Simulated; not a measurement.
# BGeN (triplet): wB97M-V, B2PLYP, PBE-QIDH, RPA-PBE over vertical spin and charge gaps and displaced geometries, cc-pVDZ

How well do these functionals follow the top wave-function level for BGeN (triplet) over vertical spin and charge gaps and displaced geometries?

Computed with an electronic-structure code, Gaussian basis. Level: cc-pVDZ, all electrons in the functionals, frozen cores in the correlation of double hybrids and RPA.

Plan: wB97M-V, B2PLYP, PBE-QIDH, RPA-PBE, at charge 0, triplet; charge 0, singlet; charge 0, quintet; charge 1, doublet; charge 1, quartet; displaced geometry v1; displaced geometry v2 (not every functional at every point).

29 further runs of the same task are left out: 8 for a known fault of the program, 9 that didn't finish, 12 set aside as unsound or not needed. Runs told in other sessions of the task aren't counted.

## (1) The system

The geometry is a PBE0/def2-TZVP stationary point (not a proven minimum). No spin-orbit coupling is included. The filled d shell of Ge may be among the frozen orbitals whatever the setting's name suggests.

3 atoms, charge 0, spin multiplicity 3.

Atoms are counted from 1 here; the program's logs count them from 0.

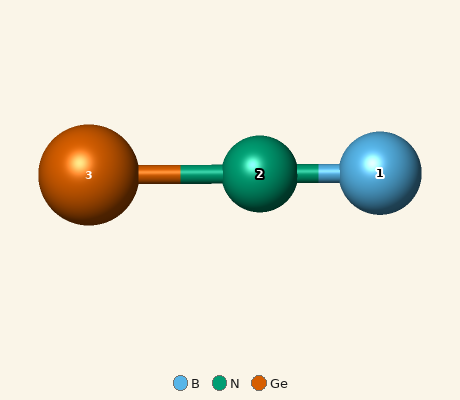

The structure; boron blue, nitrogen teal, germanium orange; atoms are numbered from 1 in the order of the file.

As a file:

```
B     0.0000    0.0000   -1.4446
N     0.0000    0.0000   -0.1777
Ge    0.0000    0.0000    1.6223
```

No dispersion term is added; wB97M-V holds VV10 nonlocal correlation.

The geometry shown and the zero of energy belong to the point charge 0, triplet. The yardstick, UCCSDT(Q), and other wave-function levels (R restricted, U unrestricted, valence and pair active spaces) come from earlier runs.

## (2) wB97M-V, charge 0, triplet

File in.yaml:

```yaml
crystal:
  periodic: [false, false, false]
  atoms:
    - {symbol: B, position_ang: [0.000000, 0.000000, -1.444600]}
    - {symbol: N, position_ang: [0.000000, 0.000000, -0.177700]}
    - {symbol: Ge, position_ang: [0.000000, 0.000000, 1.622300]}
basis:
  gaussian: {orbitals: cc-pVDZ}
magnetization: {spin_polarized: true, initial_magnetization: 2}
hamiltonian: {xc: {name: wB97M-V}}
output: {forces: true, orbitals: {seedname: orbitals}}
```

On the command line:

```sh
dft run in.yaml --threads 1 --pin off --events-out ev --progress --plain --max-ram 2393MiB
```

The log of the run, shortened:

```text
Functional definition: wB97M-V
  name "wB97M-V"
  cite "Mardirossian & Head-Gordon, J. Chem. Phys. 144, 214110 (2016) doi:10.1063/1.4952647"
  cite "Becke, J. Chem. Phys. 107, 8554 (1997) doi:10.1063/1.475007"
  cite "Vydrov & Van Voorhis, J. Chem. Phys. 133, 244103 (2010) doi:10.1063/1.3521275"
  # Of w^i u^j: cxij and so on, Table III.
[...]
  gx(w, u) = 1 - cx + cx01*u + cx10*w
  gss(w, u) = css00 + css04*u^4 + css10*w + css20*w^2 + css43*w^4*u^3
  gos(w, u) = cos00 + cos10*w + (cos20 + cos21*u)*w^2 + (cos60 + cos61*u)*w^6
[...]
      + integral(e_c_pw_mod_opposite_spin*gos(b97_w_opposite, b97_u_opposite)) + vv10(b, c)
598 factors; integrals over basis functions are off by at most 1.2e-3 eV
155 factors; integrals over basis functions are off by at most 1.1e-5 eV
[...]
mean field -58676.99001099 eV, -2156.3396102115 hartree, gradient 1.8e-5 eV, S^2 2.021373; 0 other end points of the search recorded, 0 dependent functions left out
[...]
reference -58676.99004294 eV, -2156.3396113856 hartree; 23, 21 occupied and 32, 34 virtual orbitals, 598 factors
Total energy: -58676.99004294 eV, -2156.3396113856 hartree
Atom 0 at     0.000000     0.000000    -1.444600 Å, force     0.000000    -0.000000    -0.334214 eV/Å
Atom 1 at     0.000000     0.000000    -0.177700 Å, force    -0.000000     0.000000    -0.172078 eV/Å
Atom 2 at     0.000000     0.000000     1.622300 Å, force    -0.000000     0.000000     0.506292 eV/Å
Dipole moment:    -0.000000    -0.000000    -0.067728 e Å
```

It took 19 s on 1 thread of Arm Neoverse N1, shared host.

From the report: ⟨S²⟩ of the determinant 2.021 (pure triplet: 2.00).

## (3) wB97M-V, charge 0, singlet

in.yaml, as its differences from that of step 2:

```diff
@@ -8,4 +8,4 @@
   gaussian: {orbitals: cc-pVDZ}
-magnetization: {spin_polarized: true, initial_magnetization: 2}
+magnetization: {spin_polarized: true, initial_magnetization: 0}
 hamiltonian: {xc: {name: wB97M-V}}
-output: {forces: true, orbitals: {seedname: orbitals}}
+output: {orbitals: {seedname: orbitals}}
```

The command is unchanged.

The log of the run, shortened:

```text
Functional definition: wB97M-V
  name "wB97M-V"
  cite "Mardirossian & Head-Gordon, J. Chem. Phys. 144, 214110 (2016) doi:10.1063/1.4952647"
  cite "Becke, J. Chem. Phys. 107, 8554 (1997) doi:10.1063/1.475007"
  cite "Vydrov & Van Voorhis, J. Chem. Phys. 133, 244103 (2010) doi:10.1063/1.3521275"
  # Of w^i u^j: cxij and so on, Table III.
[...]
  gx(w, u) = 1 - cx + cx01*u + cx10*w
  gss(w, u) = css00 + css04*u^4 + css10*w + css20*w^2 + css43*w^4*u^3
  gos(w, u) = cos00 + cos10*w + (cos20 + cos21*u)*w^2 + (cos60 + cos61*u)*w^6
[...]
      + integral(e_c_pw_mod_opposite_spin*gos(b97_w_opposite, b97_u_opposite)) + vv10(b, c)
598 factors; integrals over basis functions are off by at most 1.2e-3 eV
155 factors; integrals over basis functions are off by at most 1.1e-5 eV
[...]
mean field -58677.44748131 eV, -2156.3564219358 hartree, gradient 3.4e-5 eV, S^2 0.000000; 2 other end points of the search recorded, 0 dependent functions left out
reference -58677.44751456 eV, -2156.3564231575 hartree; 22, 22 occupied and 33, 33 virtual orbitals, 598 factors
Total energy: -58677.44751456 eV, -2156.3564231575 hartree
```

Wall time 17 s (1 thread of Arm Neoverse N1, shared host).

From the report: ⟨S²⟩ of the determinant 0.000 (pure singlet: 0.00).

From charge 0, triplet: -10.5 kcal/mol.

## (4) wB97M-V, charge 0, quintet

in.yaml, as its differences from that of step 3:

```diff
@@ -8,3 +8,3 @@
   gaussian: {orbitals: cc-pVDZ}
-magnetization: {spin_polarized: true, initial_magnetization: 0}
+magnetization: {spin_polarized: true, initial_magnetization: 4}
 hamiltonian: {xc: {name: wB97M-V}}
```

The command is unchanged.

The log of the run, shortened:

```text
Functional definition: wB97M-V
  name "wB97M-V"
  cite "Mardirossian & Head-Gordon, J. Chem. Phys. 144, 214110 (2016) doi:10.1063/1.4952647"
  cite "Becke, J. Chem. Phys. 107, 8554 (1997) doi:10.1063/1.475007"
  cite "Vydrov & Van Voorhis, J. Chem. Phys. 133, 244103 (2010) doi:10.1063/1.3521275"
  # Of w^i u^j: cxij and so on, Table III.
[...]
  gx(w, u) = 1 - cx + cx01*u + cx10*w
  gss(w, u) = css00 + css04*u^4 + css10*w + css20*w^2 + css43*w^4*u^3
  gos(w, u) = cos00 + cos10*w + (cos20 + cos21*u)*w^2 + (cos60 + cos61*u)*w^6
[...]
      + integral(e_c_pw_mod_opposite_spin*gos(b97_w_opposite, b97_u_opposite)) + vv10(b, c)
598 factors; integrals over basis functions are off by at most 1.2e-3 eV
155 factors; integrals over basis functions are off by at most 1.1e-5 eV
[...]
mean field -58673.23695971 eV, -2156.2016881210 hartree, gradient 1.2e-5 eV, S^2 6.023684; 1 other end points of the search recorded, 0 dependent functions left out
reference -58673.23699063 eV, -2156.2016892571 hartree; 24, 20 occupied and 31, 35 virtual orbitals, 598 factors
Total energy: -58673.23699063 eV, -2156.2016892571 hartree
```

Run time: 16 s. Hardware: 1 thread of Arm Neoverse N1, shared host.

From the report: ⟨S²⟩ of the determinant 6.024 (pure quintet: 6.00).

From charge 0, triplet: +86.5 kcal/mol.

## (5) wB97M-V, charge 1, doublet

in.yaml, as its differences from that of step 4:

```diff
@@ -8,4 +8,5 @@
   gaussian: {orbitals: cc-pVDZ}
-magnetization: {spin_polarized: true, initial_magnetization: 4}
+total_charge: 1
+magnetization: {spin_polarized: true, initial_magnetization: 1}
 hamiltonian: {xc: {name: wB97M-V}}
-output: {orbitals: {seedname: orbitals}}
+output: {forces: true, orbitals: {seedname: orbitals}}
```

Launched as before.

The log of the run, shortened:

```text
Functional definition: wB97M-V
  name "wB97M-V"
  cite "Mardirossian & Head-Gordon, J. Chem. Phys. 144, 214110 (2016) doi:10.1063/1.4952647"
  cite "Becke, J. Chem. Phys. 107, 8554 (1997) doi:10.1063/1.475007"
  cite "Vydrov & Van Voorhis, J. Chem. Phys. 133, 244103 (2010) doi:10.1063/1.3521275"
  # Of w^i u^j: cxij and so on, Table III.
[...]
  gx(w, u) = 1 - cx + cx01*u + cx10*w
  gss(w, u) = css00 + css04*u^4 + css10*w + css20*w^2 + css43*w^4*u^3
  gos(w, u) = cos00 + cos10*w + (cos20 + cos21*u)*w^2 + (cos60 + cos61*u)*w^6
[...]
      + integral(e_c_pw_mod_opposite_spin*gos(b97_w_opposite, b97_u_opposite)) + vv10(b, c)
598 factors; integrals over basis functions are off by at most 1.2e-3 eV
155 factors; integrals over basis functions are off by at most 1.1e-5 eV
[...]
mean field -58670.31990823 eV, -2156.0944884562 hartree, gradient 3.3e-5 eV, S^2 0.758858; 0 other end points of the search recorded, 0 dependent functions left out
[...]
reference -58670.31994436 eV, -2156.0944897842 hartree; 22, 21 occupied and 33, 34 virtual orbitals, 598 factors
Total energy: -58670.31994436 eV, -2156.0944897842 hartree
Atom 0 at     0.000000     0.000000    -1.444600 Å, force    -0.000000    -0.000000    -1.577495 eV/Å
Atom 1 at     0.000000     0.000000    -0.177700 Å, force     0.000000     0.000000     3.179149 eV/Å
Atom 2 at     0.000000     0.000000     1.622300 Å, force    -0.000000     0.000000    -1.601654 eV/Å
Dipole moment:    -0.000000    -0.000000    -0.190492 e Å
```

It took 18 s on 1 thread of Arm Neoverse N1, shared host.

From the report: ⟨S²⟩ of the determinant 0.759 (pure doublet: 0.75).

From charge 0, triplet: +153.8 kcal/mol.

## (6) wB97M-V, charge 1, quartet

in.yaml, as its differences from that of step 5:

```diff
@@ -9,3 +9,3 @@
 total_charge: 1
-magnetization: {spin_polarized: true, initial_magnetization: 1}
+magnetization: {spin_polarized: true, initial_magnetization: 3}
 hamiltonian: {xc: {name: wB97M-V}}
```

Launched as before.

The log of the run, shortened:

```text
Functional definition: wB97M-V
  name "wB97M-V"
  cite "Mardirossian & Head-Gordon, J. Chem. Phys. 144, 214110 (2016) doi:10.1063/1.4952647"
  cite "Becke, J. Chem. Phys. 107, 8554 (1997) doi:10.1063/1.475007"
  cite "Vydrov & Van Voorhis, J. Chem. Phys. 133, 244103 (2010) doi:10.1063/1.3521275"
  # Of w^i u^j: cxij and so on, Table III.
[...]
  gx(w, u) = 1 - cx + cx01*u + cx10*w
  gss(w, u) = css00 + css04*u^4 + css10*w + css20*w^2 + css43*w^4*u^3
  gos(w, u) = cos00 + cos10*w + (cos20 + cos21*u)*w^2 + (cos60 + cos61*u)*w^6
[...]
      + integral(e_c_pw_mod_opposite_spin*gos(b97_w_opposite, b97_u_opposite)) + vv10(b, c)
598 factors; integrals over basis functions are off by at most 1.2e-3 eV
155 factors; integrals over basis functions are off by at most 1.1e-5 eV
[...]
mean field -58665.94616687 eV, -2155.9337564260 hartree, gradient 1.8e-6 eV, S^2 3.755278; 4 other end points of the search recorded, 0 dependent functions left out
[...]
reference -58665.94620141 eV, -2155.9337576954 hartree; 23, 20 occupied and 32, 35 virtual orbitals, 598 factors
Total energy: -58665.94620141 eV, -2155.9337576954 hartree
Atom 0 at     0.000000     0.000000    -1.444600 Å, force     0.000000    -0.000000    -5.121786 eV/Å
Atom 1 at     0.000000     0.000000    -0.177700 Å, force    -0.000000     0.000000     0.881715 eV/Å
Atom 2 at     0.000000     0.000000     1.622300 Å, force    -0.000000     0.000000     4.240071 eV/Å
Dipole moment:    -0.000000     0.000000    -0.973372 e Å
```

It took 91 s on 1 thread of Arm Neoverse N1, shared host.

From the report: ⟨S²⟩ of the determinant 3.755 (pure quartet: 3.75).

From charge 0, triplet: +254.7 kcal/mol.

## (7) wB97M-V, displaced geometry v1

File in.yaml:

```yaml
crystal:
  periodic: [false, false, false]
  atoms:
    - {symbol: B, position_ang: [-0.015433, -0.009008, -1.422960]}
    - {symbol: N, position_ang: [-0.016266, -0.025151, -0.167213]}
    - {symbol: Ge, position_ang: [0.031698, 0.034159, 1.590173]}
basis:
  gaussian: {orbitals: cc-pVDZ}
magnetization: {spin_polarized: true, initial_magnetization: 2}
hamiltonian: {xc: {name: wB97M-V}}
output: {forces: true, orbitals: {seedname: orbitals}}
```

Launched as before.

The log of the run, shortened:

```text
Functional definition: wB97M-V
  name "wB97M-V"
  cite "Mardirossian & Head-Gordon, J. Chem. Phys. 144, 214110 (2016) doi:10.1063/1.4952647"
  cite "Becke, J. Chem. Phys. 107, 8554 (1997) doi:10.1063/1.475007"
  cite "Vydrov & Van Voorhis, J. Chem. Phys. 133, 244103 (2010) doi:10.1063/1.3521275"
  # Of w^i u^j: cxij and so on, Table III.
[...]
  gx(w, u) = 1 - cx + cx01*u + cx10*w
  gss(w, u) = css00 + css04*u^4 + css10*w + css20*w^2 + css43*w^4*u^3
  gos(w, u) = cos00 + cos10*w + (cos20 + cos21*u)*w^2 + (cos60 + cos61*u)*w^6
[...]
      + integral(e_c_pw_mod_opposite_spin*gos(b97_w_opposite, b97_u_opposite)) + vv10(b, c)
598 factors; integrals over basis functions are off by at most 1.2e-3 eV
155 factors; integrals over basis functions are off by at most 7.6e-6 eV
[...]
mean field -58676.93746314 eV, -2156.3376791138 hartree, gradient 4.3e-10 eV, S^2 2.020941; 1 other end points of the search recorded, 0 dependent functions left out
[...]
reference -58676.93749498 eV, -2156.3376802837 hartree; 23, 21 occupied and 32, 34 virtual orbitals, 598 factors
Total energy: -58676.93749498 eV, -2156.3376802837 hartree
Atom 0 at    -0.015433    -0.009008    -1.422960 Å, force    -0.010736    -0.002184    -1.337415 eV/Å
Atom 1 at    -0.016266    -0.025151    -0.167213 Å, force    -0.024969    -0.038392    -0.275122 eV/Å
Atom 2 at     0.031698     0.034159     1.590173 Å, force     0.035705     0.040576     1.612537 eV/Å
Dipole moment:     0.003506     0.007157    -0.111728 e Å
```

Wall time 1.8 min (1 thread of Arm Neoverse N1, shared host).

From the report: ⟨S²⟩ of the determinant 2.021 (pure triplet: 2.00).

From charge 0, triplet: +1.2 kcal/mol.

## (8) wB97M-V, displaced geometry v2

File in.yaml:

```yaml
crystal:
  periodic: [false, false, false]
  atoms:
    - {symbol: B, position_ang: [0.084376, 0.005225, -1.449602]}
    - {symbol: N, position_ang: [-0.080498, 0.013599, -0.171109]}
    - {symbol: Ge, position_ang: [-0.003878, -0.018825, 1.620711]}
basis:
  gaussian: {orbitals: cc-pVDZ}
magnetization: {spin_polarized: true, initial_magnetization: 2}
hamiltonian: {xc: {name: wB97M-V}}
output: {orbitals: {seedname: orbitals}}
```

The command is unchanged.

The log of the run, shortened:

```text
Functional definition: wB97M-V
  name "wB97M-V"
  cite "Mardirossian & Head-Gordon, J. Chem. Phys. 144, 214110 (2016) doi:10.1063/1.4952647"
  cite "Becke, J. Chem. Phys. 107, 8554 (1997) doi:10.1063/1.475007"
  cite "Vydrov & Van Voorhis, J. Chem. Phys. 133, 244103 (2010) doi:10.1063/1.3521275"
  # Of w^i u^j: cxij and so on, Table III.
[...]
  gx(w, u) = 1 - cx + cx01*u + cx10*w
  gss(w, u) = css00 + css04*u^4 + css10*w + css20*w^2 + css43*w^4*u^3
  gos(w, u) = cos00 + cos10*w + (cos20 + cos21*u)*w^2 + (cos60 + cos61*u)*w^6
[...]
      + integral(e_c_pw_mod_opposite_spin*gos(b97_w_opposite, b97_u_opposite)) + vv10(b, c)
598 factors; integrals over basis functions are off by at most 1.2e-3 eV
155 factors; integrals over basis functions are off by at most 7.0e-6 eV
[...]
mean field -58676.97048836 eV, -2156.3388927683 hartree, gradient 1.8e-6 eV, S^2 2.023251; 1 other end points of the search recorded, 0 dependent functions left out
reference -58676.97052047 eV, -2156.3388939480 hartree; 23, 21 occupied and 32, 34 virtual orbitals, 598 factors
Total energy: -58676.97052047 eV, -2156.3388939480 hartree
```

It took 33 s on 1 thread of Arm Neoverse N1, shared host.

From the report: ⟨S²⟩ of the determinant 2.023 (pure triplet: 2.00).

From charge 0, triplet: +0.5 kcal/mol.

## (9) B2PLYP, charge 0, triplet

File in.yaml:

```yaml
crystal:
  periodic: [false, false, false]
  atoms:
    - {symbol: B, position_ang: [0.000000, 0.000000, -1.444600]}
    - {symbol: N, position_ang: [0.000000, 0.000000, -0.177700]}
    - {symbol: Ge, position_ang: [0.000000, 0.000000, 1.622300]}
basis:
  gaussian: {orbitals: cc-pVDZ}
magnetization: {spin_polarized: true, initial_magnetization: 2}
hamiltonian: {xc: {name: B2PLYP}}
correlation: {electrons: outside_noble_gas}
```

Same command.

The log of the run, shortened:

```text
Functional definition: B2PLYP
  name "B2PLYP"
  cite "Grimme, J. Chem. Phys. 124, 034108 (2006) doi:10.1063/1.2148954"
  cite "Becke, Phys. Rev. A 38, 3098 (1988) doi:10.1103/PhysRevA.38.3098"
  cite "Lee, Yang & Parr, Phys. Rev. B 37, 785 (1988) doi:10.1103/PhysRevB.37.785"
[...]
598 factors; integrals over basis functions are off by at most 1.2e-3 eV
[...]
mean field -58664.81554154 eV, -2155.8922067115 hartree, gradient 2.6e-6 eV, S^2 2.038131; 3 other end points of the search recorded, 0 dependent functions left out
16 core orbitals not correlated: weight in the atoms' cores, before any rotation towards them, 0.998 or more for the frozen orbitals, at most 0.002 for the correlated occupied ones
reference -58664.81566549 eV, -2155.8922112667 hartree; 7, 5 occupied and 32, 34 virtual orbitals, 598 factors
second order -9.37545855 eV of doubles, -0.00000000 eV of singles
Total energy: -58667.34703930 eV, -2155.9852375383 hartree
```

Run time: 11 s. Hardware: 1 thread of Arm Neoverse N1, shared host.

From the report: ⟨S²⟩ of the determinant 2.038 (pure triplet: 2.00).

## (10) B2PLYP, charge 0, singlet

in.yaml, as its differences from that of step 9:

```diff
@@ -8,3 +8,3 @@
   gaussian: {orbitals: cc-pVDZ}
-magnetization: {spin_polarized: true, initial_magnetization: 2}
+magnetization: {spin_polarized: true, initial_magnetization: 0}
 hamiltonian: {xc: {name: B2PLYP}}
```

The command is unchanged.

The log of the run, shortened:

```text
Functional definition: B2PLYP
  name "B2PLYP"
  cite "Grimme, J. Chem. Phys. 124, 034108 (2006) doi:10.1063/1.2148954"
  cite "Becke, Phys. Rev. A 38, 3098 (1988) doi:10.1103/PhysRevA.38.3098"
  cite "Lee, Yang & Parr, Phys. Rev. B 37, 785 (1988) doi:10.1103/PhysRevB.37.785"
[...]
598 factors; integrals over basis functions are off by at most 1.2e-3 eV
[...]
mean field -58664.88653703 eV, -2155.8948157476 hartree, gradient 3.7e-8 eV, S^2 0.005849; 6 other end points of the search recorded, 0 dependent functions left out
16 core orbitals not correlated: weight in the atoms' cores, before any rotation towards them, 0.997 or more for the frozen orbitals, at most 0.002 for the correlated occupied ones
reference -58664.88665766 eV, -2155.8948201805 hartree; 6, 6 occupied and 33, 33 virtual orbitals, 598 factors
second order -10.62029776 eV of doubles, -0.00000000 eV of singles
Total energy: -58667.75413805 eV, -2156.0001981414 hartree
```

Run time: 23 s. Hardware: 1 thread of Arm Neoverse N1, shared host.

From the report: ⟨S²⟩ of the determinant 0.006 (pure singlet: 0.00).

From charge 0, triplet: -9.4 kcal/mol.

## (11) B2PLYP, charge 0, quintet

in.yaml, as its differences from that of step 10:

```diff
@@ -8,3 +8,3 @@
   gaussian: {orbitals: cc-pVDZ}
-magnetization: {spin_polarized: true, initial_magnetization: 0}
+magnetization: {spin_polarized: true, initial_magnetization: 4}
 hamiltonian: {xc: {name: B2PLYP}}
```

Launched as before.

The log of the run, shortened:

```text
Functional definition: B2PLYP
  name "B2PLYP"
  cite "Grimme, J. Chem. Phys. 124, 034108 (2006) doi:10.1063/1.2148954"
  cite "Becke, Phys. Rev. A 38, 3098 (1988) doi:10.1103/PhysRevA.38.3098"
  cite "Lee, Yang & Parr, Phys. Rev. B 37, 785 (1988) doi:10.1103/PhysRevB.37.785"
[...]
598 factors; integrals over basis functions are off by at most 1.2e-3 eV
[...]
mean field -58661.31269918 eV, -2155.7634796289 hartree, gradient 4.8e-6 eV, S^2 6.038373; 4 other end points of the search recorded, 0 dependent functions left out
16 core orbitals not correlated: weight in the atoms' cores, before any rotation towards them, 0.997 or more for the frozen orbitals, at most 0.002 for the correlated occupied ones
reference -58661.31282631 eV, -2155.7634843008 hartree; 8, 4 occupied and 31, 35 virtual orbitals, 598 factors
second order -8.80527662 eV of doubles, -0.00000000 eV of singles
Total energy: -58663.69025099 eV, -2155.8508530466 hartree
```

Wall time 11 s (1 thread of Arm Neoverse N1, shared host).

From the report: ⟨S²⟩ of the determinant 6.038 (pure quintet: 6.00).

From charge 0, triplet: +84.3 kcal/mol.

## (12) B2PLYP, charge 1, doublet

in.yaml, as its differences from that of step 11:

```diff
@@ -8,3 +8,4 @@
   gaussian: {orbitals: cc-pVDZ}
-magnetization: {spin_polarized: true, initial_magnetization: 4}
+total_charge: 1
+magnetization: {spin_polarized: true, initial_magnetization: 1}
 hamiltonian: {xc: {name: B2PLYP}}
```

Same command.

The log of the run, shortened:

```text
Functional definition: B2PLYP
  name "B2PLYP"
  cite "Grimme, J. Chem. Phys. 124, 034108 (2006) doi:10.1063/1.2148954"
  cite "Becke, Phys. Rev. A 38, 3098 (1988) doi:10.1103/PhysRevA.38.3098"
  cite "Lee, Yang & Parr, Phys. Rev. B 37, 785 (1988) doi:10.1103/PhysRevB.37.785"
[...]
598 factors; integrals over basis functions are off by at most 1.2e-3 eV
[...]
mean field -58658.28026008 eV, -2155.6520395476 hartree, gradient 3.4e-6 eV, S^2 0.760092; 0 other end points of the search recorded, 0 dependent functions left out
16 core orbitals not correlated: weight in the atoms' cores, before any rotation towards them, 0.997 or more for the frozen orbitals, at most 0.002 for the correlated occupied ones
reference -58658.28038794 eV, -2155.6520442462 hartree; 6, 5 occupied and 33, 34 virtual orbitals, 598 factors
second order -9.04810321 eV of doubles, -0.00000000 eV of singles
Total energy: -58660.72337580 eV, -2155.7418223944 hartree
```

It took 4.9 s on 1 thread of Arm Neoverse N1, shared host.

From the report: ⟨S²⟩ of the determinant 0.760 (pure doublet: 0.75).

From charge 0, triplet: +152.7 kcal/mol.

[end of part 1 of 2]
